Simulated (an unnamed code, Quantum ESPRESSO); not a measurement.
Consider AlN, space group F-43m.

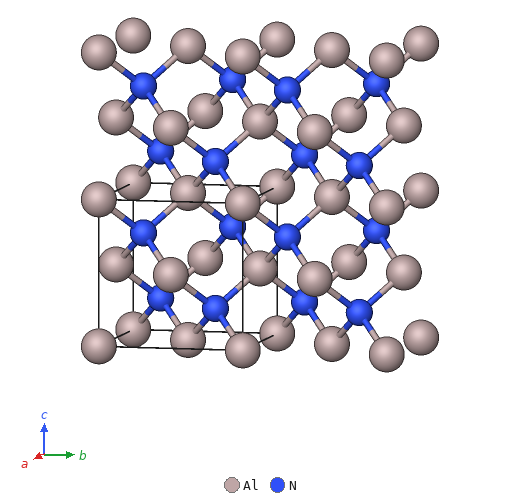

The structure (aluminium light grey, nitrogen blue). Bonds to atoms that aren't drawn are left out. 1×2×2 conventional cells are drawn. Some periodic images of atoms are drawn too.

The structure is cubic, space group F-43m (No. 216). Conventional cell: a = 4.406 Å, b = 4.406 Å, c = 4.406 Å, α = 90.00°, β = 90.00°, γ = 90.00°. Nearest to Al lie 4 N at 1.91 Å. Nearest to N lie 4 Al at 1.91 Å. Farther neighbours and most contacts between anions are not listed.

```yaml
crystal:
  lattice:
    - [-2.20287, 0.00000, 2.20287]
    - [0.00000, 2.20287, 2.20287]
    - [-2.20287, 2.20287, 0.00000]
  atoms:
    - { symbol: Al, position: [0.00000, 0.00000, 0.00000] }
    - { symbol: N, position: [0.75000, 0.75000, 0.75000] }
```

Method: DFT PBE, scalar-relativistic, plane waves, PAW (unnamed code). Settings: cutoff 420 eV, 8×8×8 k-mesh, fixed occupations, 4×4×4 q-mesh.

Question: What does the calculation give for the static dielectric tensor (ions relaxed, fixed cell)?

Cubic symmetry reduces a second-rank tensor to one number. Polar modes add to the electronic screening, so the static value lies above ε∞ (4.63 on average), here by 4.05. The static dielectric tensor (ions relaxed, fixed cell) is isotropic, 8.68.

Static dielectric tensor (ions relaxed, fixed cell):

```
8.68 0.00 0.00
0.00 8.68 0.00
0.00 0.00 8.68
```

The run (unnamed code, DFPT phonons, PBE, AlN, 2 atoms, k-mesh 8×8×8, cutoff 420 eV, q-mesh 4×4×4) took 26 s on 2 threads of Intel Xeon Platinum 8488C (Sapphire Rapids), shared host.

[Host names and launcher messages were left out of these logs when they were recorded.]

[Logs are printed without paths, hosts, clocks, repeated set-up lines and the standing remarks that a program may print on its own settings, such as how far it seeks lower states.]

[Hosts, paths, dates, database ids (printed as entryN), source tags and the programs' standing remarks are cut or masked in the printed files.]

[This study's Quantum ESPRESSO runs used version 7.5.]
